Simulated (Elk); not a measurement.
Single-point calculation, with input and output: ScIr

ScIr (Pm-3m, 2 atoms in the cell), computed with DFT, LDA (Perdew-Wang), all-electron APW+lo, Dirac cores, scalar-relativistic bands; ground state, no spin polarisation (Elk 11.2.3 (patched build)).

The structure derives from an entry of the Crystallography Open Database.

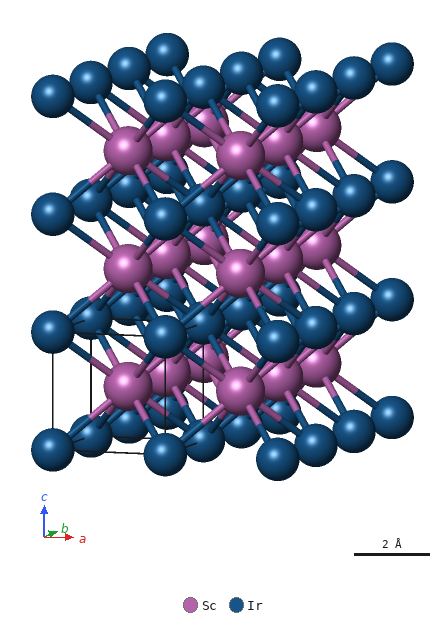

Figure 1. The input geometry (ball-and-stick view of the cell of the calculation, repeated 2 × 3 × 3, seen slightly off an axis).

## Input (elk.in)
```
tasks
  0

xctype
  3

rgkmax
  7.5

gmaxvr
  14.0

lmaxapw
  9

lmaxo
  7

lmaxi
  2

nrmtscf
  1.5

lradstp
  4

nempty
  5

epspot
  1e-06

epsengy
  0.0001

maxscl
  150

swidth
  0.001

sppath
  './'

avec
  6.05846195555 0.00000000000 0.00000000000
  0.00000000000 6.05846195555 0.00000000000
  0.00000000000 0.00000000000 6.05846195555

atoms
  2
  'Sc.in'
  1
  0.500000000000 0.500000000000 0.500000000000   0.000 0.000 0.000
  'Ir.in'
  1
  0.000000000000 0.000000000000 0.000000000000   0.000 0.000 0.000

ngridk
  8 8 8
```

Launch command:
```bash
OMP_NUM_THREADS=1 elk
```

## Standard output
```
┌─────────────────────────────────┐
│ Elk code version 11.2.3 started │
└─────────────────────────────────┘

┌──────────────────┐
│ Current task : 0 │
└──────────────────┘

Info(findsymcrys): atomic basis shift (lattice) :
  0.5000000000      0.5000000000      0.5000000000
See GEOMETRY.OUT for new atomic positions

Warning(gndstate): core states of species 2 leak from the muffin-tin :   0.6856592741E-03

┌──────────────────┐
│ Elk code stopped │
└──────────────────┘
```

## INFO.OUT (set-up, first and last loops)
```
┌─────────────────────────┐
│ Elk code version 11.2.3 │
└─────────────────────────┘

All units are atomic (Hartree, Bohr, etc.)

┌─────────────────────────────────────────────────┐
│ Ground-state run starting from atomic densities │
└─────────────────────────────────────────────────┘

Lattice vectors :
   6.058461956       0.000000000       0.000000000
   0.000000000       6.058461956       0.000000000
   0.000000000       0.000000000       6.058461956

Reciprocal lattice vectors :
   1.037092475       0.000000000       0.000000000
   0.000000000       1.037092475       0.000000000
   0.000000000       0.000000000       1.037092475

Unit cell volume      :    222.3756114
Brillouin zone volume :    1.115456015

Muffin-tin inner radius fraction :   0.1000000000E-01

Nuclei treated as point charges

Species : 1 (Sc)
 parameters loaded from : Sc.in
 name : scandium
 nuclear charge    :   -21.00000000
 electronic charge :    21.00000000
 atomic mass :    81949.61073
 muffin-tin radius :    2.230000000
 number of radial points in muffin-tin :    749
 inner part over the whole radius :   0.9443962381E-02
 number on inner part of muffin-tin    :    529
 approximate nuclear radius :   0.6711386133E-04
 number of mesh points to nuclear radius :    258
 atomic positions (lattice), magnetic fields (Cartesian) :
  1 :   0.00000000  0.00000000  0.00000000    0.00000000  0.00000000  0.00000000

Species : 2 (Ir)
 parameters loaded from : Ir.in
 name : iridium
 nuclear charge    :   -77.00000000
 electronic charge :    77.00000000
 atomic mass :    350390.1562
 muffin-tin radius :    2.600000000
 number of radial points in muffin-tin :   1049
 inner part over the whole radius :   0.9652068249E-02
 number on inner part of muffin-tin    :    757
 approximate nuclear radius :   0.1024342351E-03
 number of mesh points to nuclear radius :    411
 atomic positions (lattice), magnetic fields (Cartesian) :
  1 :   0.50000000  0.50000000  0.50000000    0.00000000  0.00000000  0.00000000

Total number of atoms per unit cell :    2
Total muffin-tin volume :    120.0740463
 ratio of muffin-tin to unit cell volume :   0.5399604997

Spin treatment :
 spin-unpolarised

Number of Bravais lattice symmetries :   48
Number of crystal symmetries         :   48
Crystal has inversion symmetry
Real symmetric eigensolver will be used

k-point grid :      8     8     8
k-point offset :    0.000000000       0.000000000       0.000000000
k-point set is reduced with full crystal symmetry group
Total number of k-points :       35

Muffin-tin radius times maximum |G+k| :    7.500000000
 using average radius
Maximum |G+k| for APW functions       :    3.105590062
Maximum (1/2)|G+k|²                   :    4.822344817
Maximum |G| for potential and density :    14.00000000
Constant for pseudocharge density :    9
 order of it for each species :   16  16
 order of it for pair densities of each species (exact exchange by exxq0 0: 17) :    9  13
Radial integration step length :    4

G-vector grid sizes :     27    27    27
Number of G-vectors :    10395

Maximum angular momentum used for
 APW functions            :    9
 outer part of muffin-tin :    7
 inner part of muffin-tin :    2

Total nuclear charge    :   -98.00000000
Total core charge       :    58.00000000
Total valence charge    :    40.00000000
Total excess charge     :    0.000000000
Total electronic charge :    98.00000000

Effective Wigner radius, rₛ :   0.8151874595

Number of empty states         :     10
Total number of valence states :     31
Total number of core states    :     58

Third-order local-orbitals added for an l without core states : T
Total number of local-orbitals :     56

Exchange-correlation functional :      3     0     0
 Perdew-Wang/Ceperley-Alder, Phys. Rev. B 45, 13244 (1992)
 gradient requirement :    0
 local density approximation (LDA)

Smearing type :    3
 Fermi-Dirac
Smearing width :   0.1000000000E-02
Effective electronic temperature (K) :    315.7750248

Mixing type :    3
 Broyden mixing, J. Phys. A: Math. Gen. 17, L317 (1984)

Kohn-Sham potential initialised from atomic data

┌──────────────────────────────┐
│ Self-consistent loop started │
└──────────────────────────────┘

┌─────────────────┐
│ Loop number : 1 │
└─────────────────┘

Energies :
 Fermi                       :     0.24087991729186
 sum of occupied eigenvalues :     -11406.153349437
 electron kinetic            :      21099.798755155
 core electron kinetic       :      20280.393403254
 Coulomb                     :     -39334.765378480
 Coulomb potential           :     -32004.133315483
 nuclear-nuclear             :     -1705.6346991263
 electron-nuclear            :     -43291.593186248
 Hartree                     :      5662.4625068945
 Madelung                    :     -23332.698720738
 xc potential                :     -501.81878910925
 exchange                    :     -366.46615330655
 correlation                 :     -9.7352242230206
 electron entropic           :    -0.10810071315025E-03
 total energy                :     -18611.168108955

Charges :
 core                        :    58.00000000
 valence                     :    40.00000000
 interstitial                :    3.301628855
 muffin-tins (core leakage)
  species : 1 (Sc)
   atom 1                    :    18.84045912     ( -0.7180697636E-06)
  species : 2 (Ir)
   atom 1                    :    75.85791203     (  0.7325085008E-03)
 total in muffin-tins        :    94.69837114
 total calculated charge     :    97.99872077
 total charge                :    98.00000000
 error                       :   0.1279228831E-02

[... loops left out ...]

┌──────────────────┐
│ Loop number : 18 │
└──────────────────┘

Energies :
 Fermi                       :     0.37752264716025
 sum of occupied eigenvalues :     -11396.814896574
 electron kinetic            :      21105.691498232
 core electron kinetic       :      20281.892116394
 Coulomb                     :     -39339.914243822
 Coulomb potential           :     -32002.942132889
 nuclear-nuclear             :     -1705.6346991263
 electron-nuclear            :     -43303.226679232
 Hartree                     :      5668.9471345365
 Madelung                    :     -23338.443177377
 xc potential                :     -499.56426191645
 exchange                    :     -366.70652999893
 correlation                 :     -9.7409142061742
 electron entropic           :    -0.20574907396706E-03
 total energy                :     -18610.670395544

Charges :
 core                        :    58.00000000
 valence                     :    40.00000000
 interstitial                :    3.217298198
 muffin-tins (core leakage)
  species : 1 (Sc)
   atom 1                    :    18.95784664     ( -0.7186329540E-06)
  species : 2 (Ir)
   atom 1                    :    75.82485516     (  0.6856592741E-03)
 total in muffin-tins        :    94.78270180
 total calculated charge     :    97.99879319
 total charge                :    98.00000000
 error                       :   0.1206811697E-02

┌──────────────────────────────┐
│ Self-consistent loop stopped │
└──────────────────────────────┘

Warning : core states of species 2 leak from the muffin-tin :   0.6856592741E-03

Wrote STATE.OUT
```

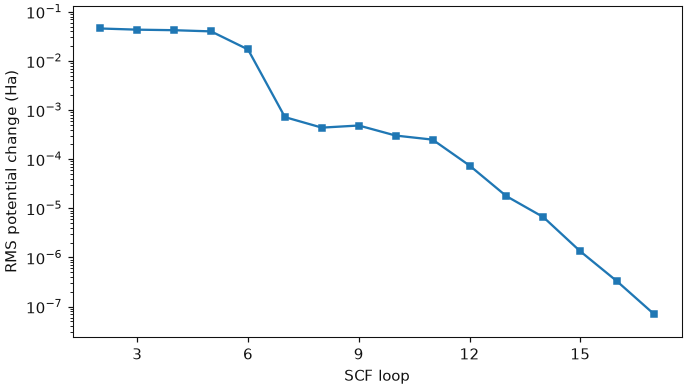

Figure 2. Convergence of the self-consistent field: RMS potential change against the SCF loop. The residual falls almost steadily, with no more than small rises.

## Summary

- outcome: converged
- space group (tolerance 0.01 Å): Pm-3m (221)
- total energy: −18610.670396 hartree
- Fermi energy: 0.377523 hartree
- hardware: 1 thread of Arm Neoverse N1, 112 GiB of memory available, shared host
- wall time: 21 s
- peak memory: 0.06 GiB

The program warns: core states of species 2 leak from the muffin-tin. Spin–orbit coupling is left out, which matters for Ir.
